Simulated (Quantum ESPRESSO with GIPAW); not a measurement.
# CH₂O₂: which site gives which ¹H line

CH₂O₂ (space group Pna2₁, No. 33). GIPAW with PBEsol, as programmed for Quantum ESPRESSO, gave the shielding tensors, after the atoms had been relaxed in the given cell. A straight line, fitted to 11 measured shifts of other solids with a scatter of 0.6 ppm, turns shielding into shift; the zero is tetramethylsilane. The spectrum is drawn from the tensors for spinning at 40 kHz in 18.8 T, with lines 0.50 ppm wide; couplings between nuclei are left out.

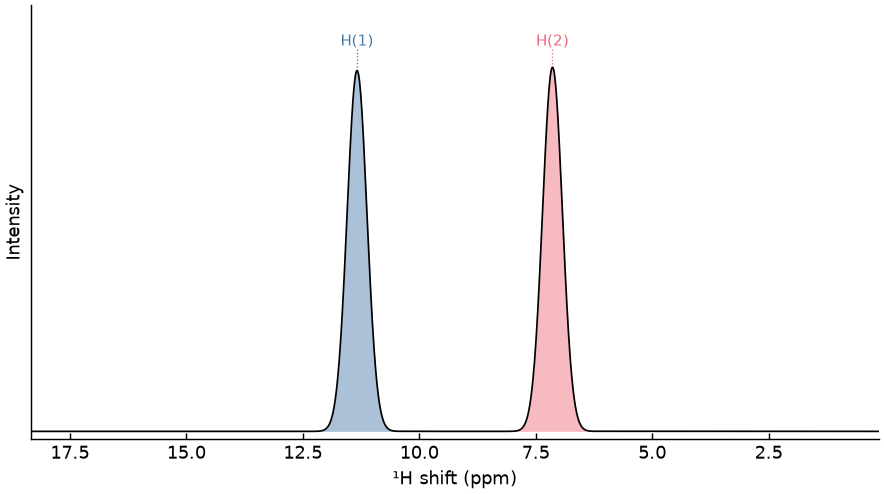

| site | neighbours | atoms in the computed cell | shift (ppm) |
| --- | --- | --- | --- |
| H(1) | one O at 1.02 Å, with a hydrogen bond to O at 1.57 Å | 4 | 11.34 |
| H(2) | one C at 1.11 Å | 4 | 7.14 |

The areas stand as 1 : 1, as the numbers of atoms on the sites do. H(2) is the most shielded site and therefore stands farthest to the right. The run says nothing on whether this crystal structure is the stable one.

Wall times in the study that this comes from, which may hold more runs than are used here (PBEsol, H2CO2, 20 atoms, k-mesh 2×5×3, cutoff 55 Ry), all on 4 MPI ranks of Arm Neoverse V2, shared host:

| program | run | wall time |
| --- | --- | --- |
| Quantum ESPRESSO's pw.x | SCF | 2.9 min |
| Quantum ESPRESSO's gipaw.x | NMR shieldings | 11 min |

Each time is that of one step. Some steps read the files of earlier runs, which need not all be listed here.

[This study's Quantum ESPRESSO runs used a patched development version (8.0dev).]
